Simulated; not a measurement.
**Gd in R-3m, not its usual structure: which magnetic order is lowest**

Does Gd in R-3m, not its usual structure prefer parallel or opposed moments?

Calculated with an electronic-structure code; PBEsol with U = 6 eV on Gd f; plane-wave spin-polarised DFT, collinear, default PAW files, self-consistent single point.

This is not the structure that Gd takes at ambient pressure and room temperature (hexagonal, No. 194); it is a model or a phase of other conditions.

**1. The starting structure**

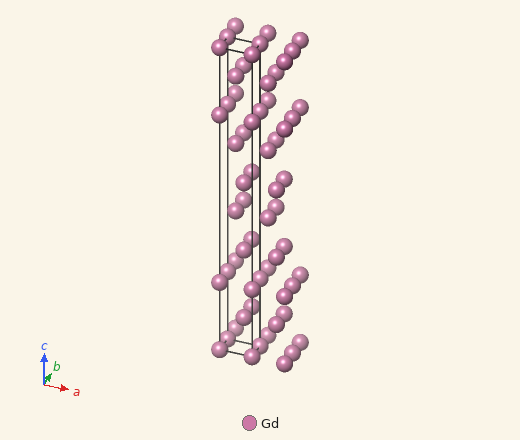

The cell as given, slightly off an axis (gadolinium pink). 2×2×1 cells are drawn. This picture shows the conventional cell, with its axes. Some periodic images of atoms are drawn too.

Structure file:

```cif
data_structure
_symmetry_space_group_name_H-M 'P 1'
_symmetry_Int_Tables_number 1
_cell_length_a 9.1484
_cell_length_b 9.1484
_cell_length_c 9.1484
_cell_angle_alpha 23.012
_cell_angle_beta 23.012
_cell_angle_gamma 23.012
_cell_volume 102.70
loop_
_atom_site_label
_atom_site_type_symbol
_atom_site_fract_x
_atom_site_fract_y
_atom_site_fract_z
_atom_site_occupancy
Gd1 Gd 0.00000 0.00000 0.00000 1
Gd2 Gd 0.22291 0.22291 0.22291 1
Gd3 Gd 0.77709 0.77709 0.77709 1
```

**2. Run 1 (ferro +++)**

The density is converged from the given moments; the state reached depends on that start.

All moments start parallel, the simplest order.

The input, input.yaml:

```yaml
crystal:
  lattice:
    - [1.8248561918, 1.0535812136, 8.90239077]
    - [-1.8248561918, 1.0535812136, 8.90239077]
    - [0.0, -2.1071624271, 8.90239077]
  atoms:
    - { symbol: Gd, position: [0.0, 0.0, 0.0], spin: 7.0 }
    - { symbol: Gd, position: [0.2229111, 0.2229111, 0.2229111], spin: 7.0 }
    - { symbol: Gd, position: [0.7770889, 0.7770889, 0.7770889], spin: 7.0 }
magnetization:
  spin_polarized: true
kpoints:
  mp_grid: { grid: [8, 8, 8] }
hamiltonian:
  xc: pbesol
  hubbard:
    sites: [{ species: Gd, l: f, u_eff: 6.0 }]
    projectors: ortho-atomic
scf:
  occupations: { method: fermi_dirac, width: 0.05 }
  lower_state_search: "off"
checkpoint:
  write: ground.run
  compress: false
  write_wavefunctions: false
  write_every: 100000
output:
  write_density: true
  write_potential: true
  elf: true
  volumetric_format: npy
```

On the command line:

```bash
$ dft run input.yaml --threads 4 --pin off --max-ram 8192MiB --backend cpu --events-out ev --progress --plain --runs-dir out
```

Numbers of over 12 decimals in the logs are rounded to 6 here.

Output:

```text
basis.fft_grid_basis auto: the FFT boxes are laid along the combinations [[1, -1, 0], [0, 1, 0], [0, -1, 1]] of the cell's own vectors, 3.650, 9.148 and 3.650 Å long. The dense box has 25×64×25 points. Along the cell's own vectors, as sized, it would have 64×64×64, 6.55 times as many. Of the 12 symmetry operations that the crystal satisfies within crystal.symmetry.tolerance (time reversal apart; of a slab, those that [...]
Engine: dft, aarch64-unknown-linux-gnu
Pseudopotentials: kind: paw
Pseudopotential: Gd, paw, valence charge 18, recommended cutoff 420 eV (normal), Gd.paw
Functional definition: PBEsol
  exchange = pbesol_x
  correlation = pbesol_c
Crystal: 3 atoms, lattice volume = 102.696 Å³
Basis set: ecut = 420 eV, 2003 PW (Γ), FFT grids on a1−a2, a2, −a2+a3
Bands: 45, of which v1, the nominal top of the filled ones, is band 27 counted from 1 (26 counted from 0)
Symmetry: 12 space group operations
Space group: R-3m (ITA 166), of the structure as read, at distance tolerance 4.7e-5 Å
Magnetic group: BNS 166.97 (UNI 1327), of the structure as read, at distance tolerance 4.7e-5 Å
k-points: 65 of 512
Non-local potential: Gd, projectors of the file, l = 0: 3, l = 1: 2, l = 2: 2, l = 3: 3
PAW form: soft (Blöchl's): semilocal exchange-correlation on the pseudo side does not see the compensation charge
PAW frozen core: Gd, regenerated for the run's functional, and the local potential with it (the file was generated under x = pbe(κ = 0.804, μ = 0.219515), c = pbe(β = 0.066725))
PAW one-centre angular grid: Gd, 590 points (default); XC on 64 Gauss nodes
Initial density: superposition of atomic densities (chi_scale 0.1, normalization cell)
Starting moments: Σ|m| = 21 μB on 3 of 3 sites
Initial wavefunctions: pseudopotential atomic-orbital guess
Functional: x = pbesol(κ = 0.804, μ = 0.123457), c = pbesol(β = 0.046)
SCF iter   1: F=—  HF=-27676.256722 eV  |F-HF|=—  |Δ(HF+E_count)|=         —  Δρ=2.95e-1 (↑2.33e-1 ↓2.95e-1)  dr2=3.79e0  dr2_m=6.56e1  M=24.555 μB ∫|m|=24.555 μB  β_m=1.00  ethr=3.10e-3  ⟨swp⟩=5.9  Hψ=20599  notcnv=0
preconditioner: auto → Kerker (q_TF=auto, 2.451 Å⁻¹)  [metal: Δε(μ)=0.003 eV  Ē_g=13.369 eV  σ=0.050 eV  W_gap=0.02  n_scr=30 (ndim 8)  ℏωp=25.4 eV  f_vac=0.000  D(μ)=3.47/eV (n_scr^D=30)]
spin=Collinear: Kerker preconditioning applied to the charge; magnetization (m = ρ↑ − ρ↓) channel mixes plain (no charge-response kernel on spin).
SCF iter   2: F=—  HF=-27663.727341 eV  |F-HF|=—  |Δ(HF+E_count)|=    1.25e1  Δρ=4.00e-2 (↑9.43e-3 ↓4.00e-2)  dr2=1.59e0  dr2_m=4.11e-1  M=24.113 μB ∫|m|=24.113 μB  β_m=0.30  ethr=3.10e-3  ⟨swp⟩=2.6  Hψ=14373  notcnv=0  defer=154
SCF iter   3: F=—  HF=-27674.888351 eV  |F-HF|=—  |Δ(HF+E_count)|=    1.12e1  Δρ=2.00e-2 (↑1.93e-2 ↓2.00e-2)  dr2=9.06e-2  dr2_m=3.48e-1  M=24.047 μB ∫|m|=24.047 μB  β_m=0.30  ethr=2.95e-3  ⟨swp⟩=3.2  Hψ=13541  notcnv=0  defer=156
SCF iter   4: F=—  HF=-27679.336189 eV  |F-HF|=—  |Δ(HF+E_count)|=    4.45e0  Δρ=1.31e-2 (↑1.31e-2 ↓1.22e-2)  dr2=3.13e-2  dr2_m=1.45e-1  M=23.944 μB ∫|m|=23.944 μB  β_m=0.30  ethr=1.68e-4  ⟨swp⟩=3.5  Hψ=15953  notcnv=0  defer=154
SCF iter   5: F=—  HF=-27681.528836 eV  |F-HF|=—  |Δ(HF+E_count)|=    2.19e0  Δρ=1.13e-2 (↑1.13e-2 ↓7.09e-3)  dr2=8.65e-3  dr2_m=7.97e-2  M=23.858 μB ∫|m|=23.858 μB  β_m=0.30  ethr=5.79e-5  ⟨swp⟩=3.6  Hψ=14674  notcnv=0  defer=153
SCF iter   6: F=—  HF=-27682.481165 eV  |F-HF|=—  |Δ(HF+E_count)|=   9.52e-1  Δρ=8.92e-3 (↑8.92e-3 ↓5.04e-3)  dr2=1.17e-2  dr2_m=4.54e-2  M=23.797 μB ∫|m|=23.797 μB  β_m=0.30  ethr=1.60e-5  ⟨swp⟩=3.2  Hψ=13921  notcnv=0  defer=153
SCF iter   7: F=—  HF=-27682.968667 eV  |F-HF|=—  |Δ(HF+E_count)|=   4.88e-1  Δρ=5.34e-3 (↑5.34e-3 ↓3.68e-3)  dr2=2.55e-3  dr2_m=1.90e-2  M=23.736 μB ∫|m|=23.736 μB  β_m=0.30  ethr=1.60e-5  ⟨swp⟩=2.8  Hψ=12972  notcnv=0  defer=150
SCF iter   8: F=—  HF=-27683.214560 eV  |F-HF|=—  |Δ(HF+E_count)|=   2.46e-1  Δρ=3.78e-3 (↑3.78e-3 ↓2.47e-3)  dr2=1.81e-3  dr2_m=9.04e-3  M=23.689 μB ∫|m|=23.689 μB  β_m=0.30  ethr=4.71e-6  ⟨swp⟩=2.5  Hψ=11498  notcnv=0  defer=150
SCF iter   9: F=—  HF=-27683.337898 eV  |F-HF|=—  |Δ(HF+E_count)|=   1.23e-1  Δρ=2.43e-3 (↑1.52e-3 ↓2.43e-3)  dr2=1.51e-3  dr2_m=3.32e-3  M=23.645 μB ∫|m|=23.645 μB  β_m=0.30  ethr=3.35e-6  ⟨swp⟩=3.1  Hψ=12628  notcnv=0  defer=153
SCF iter  10: F=—  HF=-27683.398299 eV  |F-HF|=—  |Δ(HF+E_count)|=   6.04e-2  Δρ=1.68e-3 (↑1.68e-3 ↓1.58e-3)  dr2=7.85e-5  dr2_m=2.48e-3  M=23.616 μB ∫|m|=23.616 μB  β_m=0.30  ethr=2.80e-6  ⟨swp⟩=2.2  Hψ=10564  notcnv=0  defer=151
[...]
SCF iter  12: F=—  HF=-27683.444705 eV  |F-HF|=—  |Δ(HF+E_count)|=   1.59e-2  Δρ=1.03e-3 (↑1.03e-3 ↓9.05e-4)  dr2=5.80e-5  dr2_m=8.65e-4  M=23.566 μB ∫|m|=23.566 μB  β_m=0.30  ethr=1.31e-7  ⟨swp⟩=2.0  Hψ=9291  notcnv=0  defer=151
SCF iter  13: F=—  HF=-27683.452417 eV  |F-HF|=—  |Δ(HF+E_count)|=   7.71e-3  Δρ=7.61e-4 (↑7.61e-4 ↓6.95e-4)  dr2=2.75e-5  dr2_m=4.91e-4  M=23.547 μB ∫|m|=23.547 μB  β_m=0.30  ethr=1.07e-7  ⟨swp⟩=2.0  Hψ=10999  notcnv=0  defer=151
SCF iter  14: F=—  HF=-27683.456364 eV  |F-HF|=—  |Δ(HF+E_count)|=   3.95e-3  Δρ=5.74e-4 (↑5.74e-4 ↓5.50e-4)  dr2=1.10e-5  dr2_m=2.94e-4  M=23.532 μB ∫|m|=23.532 μB  β_m=0.30  ethr=5.09e-8  ⟨swp⟩=2.0  Hψ=10855  notcnv=0  defer=151
SCF iter  15: F=—  HF=-27683.458412 eV  |F-HF|=—  |Δ(HF+E_count)|=   2.05e-3  Δρ=4.50e-4 (↑4.50e-4 ↓4.38e-4)  dr2=2.79e-6  dr2_m=1.85e-4  M=23.518 μB ∫|m|=23.518 μB  β_m=0.30  ethr=2.05e-8  ⟨swp⟩=2.1  Hψ=10929  notcnv=0  defer=151
Mixer restart at iter 15: flushing history
spin-set hold released at iteration 15 (site moments' squared step at or under half its running peak, from the soft ceiling on): the magnetisation degrees of freedom join the quasi-Newton model from the next iteration; the mixer history was flushed
SCF iter  16: F=—  HF=-27683.459501 eV  |F-HF|=—  |Δ(HF+E_count)|=   1.09e-3  Δρ=3.68e-4 (↑3.68e-4 ↓3.61e-4)  dr2=2.29e-6  dr2_m=1.24e-4  M=23.507 μB ∫|m|=23.507 μB  β_m=0.65  ethr=5.16e-9  ⟨swp⟩=2.8  Hψ=9674  notcnv=0  defer=149
SCF iter  17: F=—  HF=-27683.460860 eV  |F-HF|=—  |Δ(HF+E_count)|=   1.36e-3  Δρ=1.45e-4 (↑1.45e-4 ↓1.41e-4)  dr2=3.73e-6  dr2_m=1.88e-5  M=23.467 μB ∫|m|=23.467 μB  β_m=0.82  ethr=4.24e-9  ⟨swp⟩=4.7  Hψ=14898  notcnv=0  defer=149
SCF iter  18: F=—  HF=-27683.460934 eV  |F-HF|=—  |Δ(HF+E_count)|=   7.40e-5  Δρ=8.34e-5 (↑8.34e-5 ↓8.19e-5)  dr2=1.67e-6  dr2_m=6.14e-6  M=23.455 μB ∫|m|=23.455 μB  β_m=0.91  ethr=4.24e-9  ⟨swp⟩=2.9  Hψ=9692  notcnv=0  defer=149
SCF iter  19: F=—  HF=-27683.460971 eV  |F-HF|=—  |Δ(HF+E_count)|=   3.73e-5  Δρ=3.29e-5 (↑3.29e-5 ↓2.96e-5)  dr2=9.72e-7  dr2_m=7.10e-7  M=23.443 μB ∫|m|=23.443 μB  β_m=0.81  ethr=3.09e-9  ⟨swp⟩=3.0  Hψ=9842  notcnv=0  defer=149
SCF iter  20: F=-27683.460975 eV  HF=-27683.460975 eV  |F-HF|=3.06e-7  |Δ(HF+E_count)|=   3.12e-6  Δρ=1.07e-5 (↑1.05e-5 ↓1.07e-5)  dr2=4.14e-8  dr2_m=9.88e-8  M=23.439 μB ∫|m|=23.439 μB  ethr=1.85e-10  ⟨swp⟩=7.6  Hψ=28487  notcnv=0
SCF 1 converged in 20 iterations: F = -27683.460975 eV  dr2 = 4.14e-8
  greatest PAW one-centre occupation: 0.999 electrons in one spin orbital (limit 2), on the Gd atom at site 2 (counted from 0), in its partial waves of l = 0
SCF converged after 20 iterations
Magnetization: 23.4390 μB (38.7195 up, 15.2805 down)
Absolute magnetization: 23.4390 μB (∫|ρ↑−ρ↓|, with the PAW one-centre terms)
Spin contamination: 0.0166 ħ² per cell (⟨S²⟩ above its minimum at these occupations)
Per-site moments (μB) at R_I (Å): [(7.510069, 1.495113), (7.498280, 1.495113), (7.498280, 1.495113)]
Free energy (F): -27683.460975 eV
Harris-Foulkes:  -27683.460975 eV  (|F-HF|=3.06e-7)
Internal energy: -27683.426166 eV  (E = F + TS)
E sigma→0 (E₀):  -27683.443571 eV
Entropy (-TS):   -0.034809 eV (-11.603 meV/atom)
Fermi energy:    11.726050 eV
--- Per-component energies (eV) ---
  E_band       = -210.239019
  E_kinetic    = 1212.288242
  E_local      = -6459.386234  (includes V_loc(G=0)·N_el)
  E_nonlocal   = 864.621229
  E_hartree    = 2651.700467
  E_xc         = -694.877447
  E_vxc        = -756.995943  (∫ρ·V_xc dr)
  E_hubbard    = 0.106591  (on-site DFT+U / exact-exchange correction)
  E_vhub       = -62.766436  (the Hubbard potential's part of the band-sum identity)
  E_paw        = -19035.432048  (= ΣΔE_a)
  E_vpaw       = -311.403283  (= ΣTr[D̂ρ^β])
  E_aug_tail   = 0.000000  (compensation charges beyond the density's cutoff)
  E_ewald      = -6224.430479
  E_core_change = 1.983512  (= ΣΔE_core)
  E_smearing   = -0.034809  (= −TS)
  E_closure    = -0.000000  (closes the sum)
  Σ components = -27683.460975   (vs F -27683.460975, Δ=0.00e0)
--- Band table (eV; the first three rows and the last of 130) ---
  k-point 0 ↑: bands = [... 23 lower, 3.3505, 3.3505, 3.3563, 3.3901, 3.3919, 3.3974, 3.3974, 3.4070, ... 14 higher]
  k-point 1 ↑: bands = [... 23 lower, 3.3455, 3.3497, 3.3615, 3.3768, 3.3772, 3.3925, 3.3977, 3.3988, ... 14 higher]
  k-point 2 ↑: bands = [... 23 lower, 3.3464, 3.3539, 3.3627, 3.3629, 3.3695, 3.3811, 3.3869, 3.3919, ... 14 higher]
  k-point 64 ↓: bands = [... 23 lower, 14.2010, 14.4155, 14.4501, 14.5301, 14.5301, 14.5365, 14.5367, 14.5367, ... 14 higher]
Occupation matrices written to <dir>
```

Wall time 36 s (4 threads of Arm Neoverse N1, shared host); peak memory 0.78 GiB; 2.2 min of CPU time.

Site moment by atom:

| atom | site moment (μB) |
| --- | --- |
| Gd1 | 7.51 |
| Gd2 | 7.50 |
| Gd3 | 7.50 |

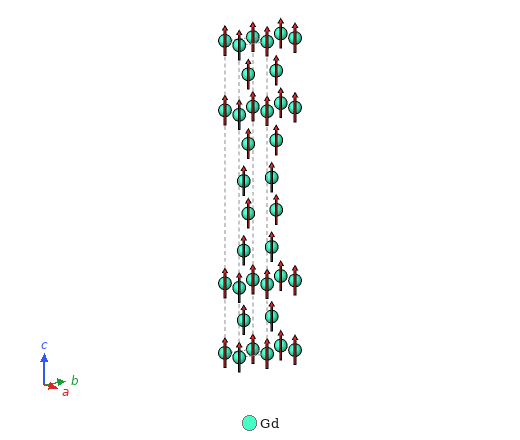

Site moment as arrows, the longest 7.51 μB. Up and down stand for the sign. Arrows give size and sign along the axis of quantisation, drawn up and down the page. 1×2×1 conventional cells are drawn. Some periodic images of atoms are drawn too.

The run ends ferromagnetic, with moments up to 7.51 μB.

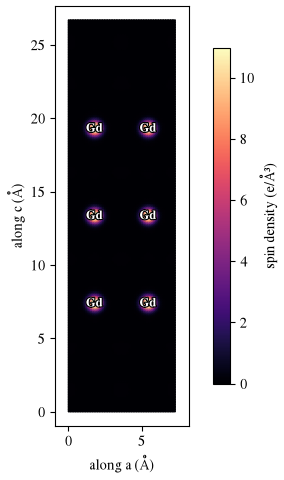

Spin density in the ac plane of the conventional cell at fractional y = 0.000, with atoms of Gd within 0.2 Å of it. The map starts off the cell's origin, so that atoms lie inside it.

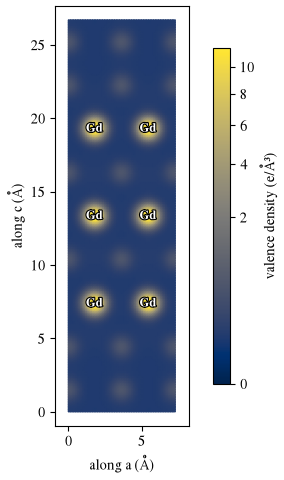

Valence density in the ac plane of the conventional cell at fractional y = 0.000, with atoms of Gd within 0.2 Å of it. It is the smooth field of the valence electrons, not physical close to the nuclei. The map starts off the cell's origin, so that atoms lie inside it. The colour scale is stretched toward low values.

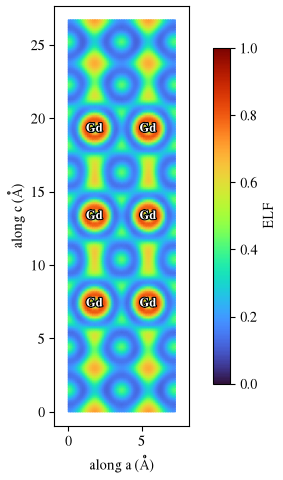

ELF in the ac plane of the conventional cell at fractional y = 0.000, with atoms of Gd within 0.2 Å of it. It is the smooth field of the valence electrons, not physical close to the nuclei. The map starts off the cell's origin, so that atoms lie inside it.

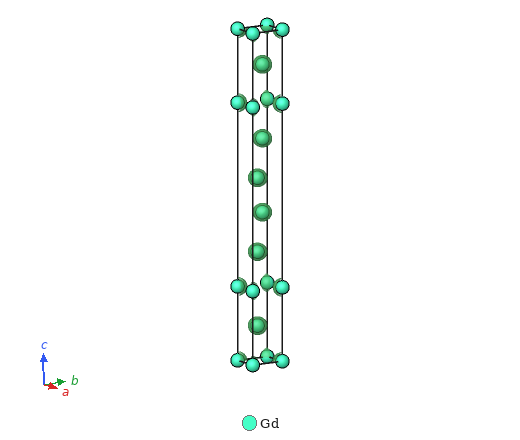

Surface of ELF = 0.76.

**3. Order 2, typed as ferri +−−**

Opposed moments come next; the k mesh has the same density, so that energies compare.

input.yaml, the sections that differ from step 2:

```yaml
crystal:
  lattice:
    - [1.8248561918, 1.0535812136, 8.90239077]
    - [-1.8248561918, 1.0535812136, 8.90239077]
    - [0.0, -2.1071624271, 8.90239077]
  atoms:
    - { symbol: Gd, position: [0.0, 0.0, 0.0], spin: 7.0 }
    - { symbol: Gd, position: [0.2229111, 0.2229111, 0.2229111], spin: -7.0 }
    - { symbol: Gd, position: [0.7770889, 0.7770889, 0.7770889], spin: -7.0 }
# magnetization, kpoints, hamiltonian, scf, checkpoint: as in step 2
# output: removed
```

Output:

```text
[...]
Crystal: 3 atoms, lattice volume = 102.696 Å³
Basis set: ecut = 420 eV, 2003 PW (Γ), FFT grids on a1−a3, a2−a3, a3
Bands: 45, of which v1, the nominal top of the filled ones, is band 27 counted from 1 (26 counted from 0)
Symmetry: 12 space group operations
[...]
k-points: 65 of 512
[...]
Starting moments: Σ|m| = 21 μB on 3 of 3 sites
[...]
SCF iter   1: F=—  HF=-27676.379153 eV  |F-HF|=—  |Δ(HF+E_count)|=         —  Δρ=2.76e-1 (↑2.76e-1 ↓2.56e-1)  dr2=4.00e0  dr2_m=6.57e1  M=-8.065 μB ∫|m|=23.841 μB  β_m=1.00  ethr=3.10e-3  ⟨swp⟩=5.9  Hψ=20834  notcnv=0  defer=20
[...]
SCF iter  15: F=—  HF=-27683.454182 eV  |F-HF|=—  |Δ(HF+E_count)|=   1.96e-3  Δρ=3.79e-4 (↑3.79e-4 ↓3.76e-4)  dr2=1.36e-6  dr2_m=1.34e-4  M=-7.750 μB ∫|m|=23.016 μB  β_m=0.30  ethr=3.79e-8  ⟨swp⟩=2.0  Hψ=8675  notcnv=0  defer=982
[...]
spin-set hold released at iteration 15 (site moments contracting): the magnetisation degrees of freedom join the quasi-Newton model from the next iteration; the mixer history was flushed
SCF iter  16: F=—  HF=-27683.455213 eV  |F-HF|=—  |Δ(HF+E_count)|=   1.03e-3  Δρ=3.05e-4 (↑3.05e-4 ↓2.96e-4)  dr2=4.86e-6  dr2_m=8.50e-5  M=-7.748 μB ∫|m|=23.008 μB  β_m=0.65  ethr=2.51e-9  ⟨swp⟩=3.2  Hψ=11513  notcnv=0  defer=982
[...]
SCF iter  21: F=-27683.456457 eV  HF=-27683.456457 eV  |F-HF|=7.71e-10  |Δ(HF+E_count)|=   2.03e-7  Δρ=1.23e-6 (↑1.01e-6 ↓1.23e-6)  dr2=4.05e-9  dr2_m=6.13e-10  M=-7.742 μB ∫|m|=22.963 μB  ethr=1.60e-10  ⟨swp⟩=1.1  Hψ=14569  notcnv=0
SCF 1 converged in 21 iterations: F = -27683.456457 eV  dr2 = 4.05e-9
[...]
SCF converged after 21 iterations
an eigenvalue changed by more than its tolerance at an iteration that met the thresholds in force, so the SCF went on 1 time: the last check found none over its tolerance
Magnetization: -7.7418 μB (23.1291 up, 30.8709 down)
Absolute magnetization: 22.9634 μB (∫|ρ↑−ρ↓|, with the PAW one-centre terms)
[...]
Per-site moments (μB) at R_I (Å): [(7.401551, 1.495113), (-7.428104, 1.495113), (-7.428104, 1.495113)]
Free energy (F): -27683.456457 eV
[...]
Internal energy: -27683.424332 eV  (E = F + TS)
E sigma→0 (E₀):  -27683.440395 eV
Entropy (-TS):   -0.032125 eV (-10.708 meV/atom)
Fermi energy:    11.743390 eV
[...]
Occupation matrices written to <dir>
```

Elapsed: 37 s, on 4 threads; peak memory 0.82 GiB; 2.3 min of CPU time.

Site moment by atom:

| atom | site moment (μB) |
| --- | --- |
| Gd1 | 7.40 |
| Gd2 | -7.43 |
| Gd3 | -7.43 |

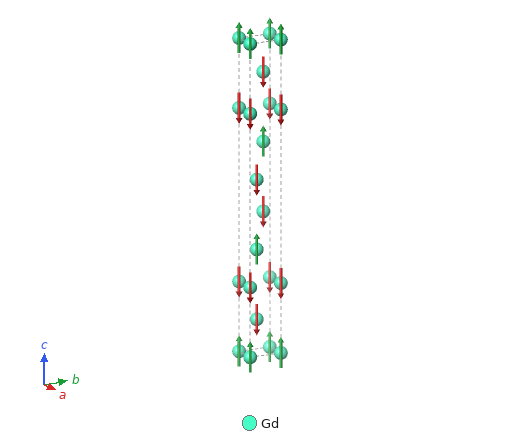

Site moment as arrows, the longest 7.43 μB. Up and down stand for the sign. Arrows give size and sign along the axis of quantisation, drawn up and down the page. The two directions have two colours. Some periodic images of atoms are drawn too.

The run ends ferrimagnetic, with moments up to 7.43 μB, 1.51 meV an atom above the first run in free energy.

**4. Start 3: antiferro q=(1/2,1/2,1/2) +−+−+−**

Wavevectors q are in fractions of the reciprocal vectors of the first cell as typed.

This order needs a doubled cell of 6 atoms.

input.yaml, the sections that differ from step 3:

```yaml
crystal:
  lattice:
    - [3.6497123836, 2.1071624272, 17.80478154]
    - [0.0, 2.1071624272, 17.80478154]
    - [1.8248561918, -1.0535812135, 17.80478154]
  atoms:
    - { symbol: Gd, position: [0.0, 0.0, 0.0], spin: 7.0 }
    - { symbol: Gd, position: [0.5, 0.0, 0.0], spin: -7.0 }
    - { symbol: Gd, position: [0.88854445, 0.2229111, 0.2229111], spin: 7.0 }
    - { symbol: Gd, position: [0.38854445, 0.2229111, 0.2229111], spin: -7.0 }
    - { symbol: Gd, position: [0.61145555, 0.7770889, 0.7770889], spin: 7.0 }
    - { symbol: Gd, position: [0.11145555, 0.7770889, 0.7770889], spin: -7.0 }
kpoints:
  mp_grid: { grid: [4, 8, 8] }
# magnetization, hamiltonian, scf, checkpoint: as in step 3
```

Output:

```text
[...]
Crystal: 6 atoms, lattice volume = 205.392 Å³
Basis set: ecut = 420 eV, 3965 PW (Γ), FFT grids on a1−a3, a2−a3, a3
Bands: 90, of which v1, the nominal top of the filled ones, is band 54 counted from 1 (53 counted from 0)
Symmetry: 6 space group operations
[...]
k-points: 35 of 256 (time reversal used)
[...]
Per-site moments (μB) at R_I (Å): [(7.388111, 1.495113), (-7.388111, 1.495113), (7.487520, 1.495113), (-7.487521, 1.495113), (7.487925, 1.495113), (-7.487925, 1.495113)]
Free energy (F): -55366.952790 eV
[...]
Internal energy: -55366.881364 eV  (E = F + TS)
E sigma→0 (E₀):  -55366.917077 eV
Entropy (-TS):   -0.071426 eV (-11.904 meV/atom)
Fermi energy:    11.718614 eV
[...]
Occupation matrices written to <dir>
[key lines of the parts left out:]
SCF converged after 21 iterations
Magnetization: -0.0000 μB (54.0000 up, 54.0000 down)
```

The job ended after 1.9 min (4 threads; peak memory 1.5 GiB; 7.4 min of CPU time).

Site moment by atom:

| atom | site moment (μB) |
| --- | --- |
| Gd1 | 7.39 |
| Gd2 | -7.39 |
| Gd3 | 7.49 |
| Gd4 | -7.49 |
| Gd5 | 7.49 |
| Gd6 | -7.49 |

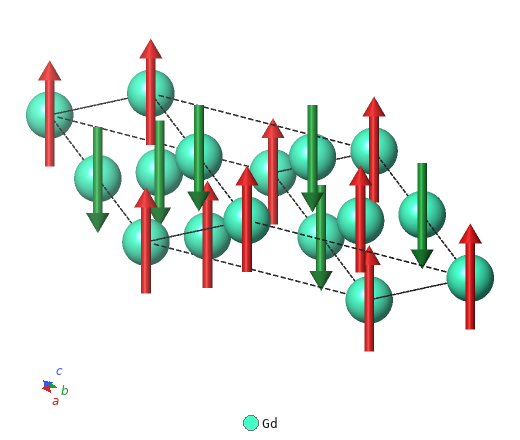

Site moment as arrows, the longest 7.49 μB. Up and down stand for the sign. Arrows give size and sign along the axis of quantisation, drawn up and down the page. The two directions have two colours. Some periodic images of atoms are drawn too.

The run ends antiferromagnetic, with moments up to 7.49 μB, 5.14 meV an atom below the first run in free energy.

[end of part 1 of 2]

[Logs and program files are shortened in this print: banners, set-up blocks, solver, clock and traceback lines can be left out without a mark of their own.]

[Logs are printed without paths, hosts, clocks, repeated set-up lines and the standing remarks that a program may print on its own settings, such as how far it seeks lower states.]

[Hosts, paths, dates, database ids (printed as entryN), source tags and the programs' standing remarks are cut or masked in the printed files.]

[Where a cell is said to come from a database of computed structures, the database is the Materials Project.]
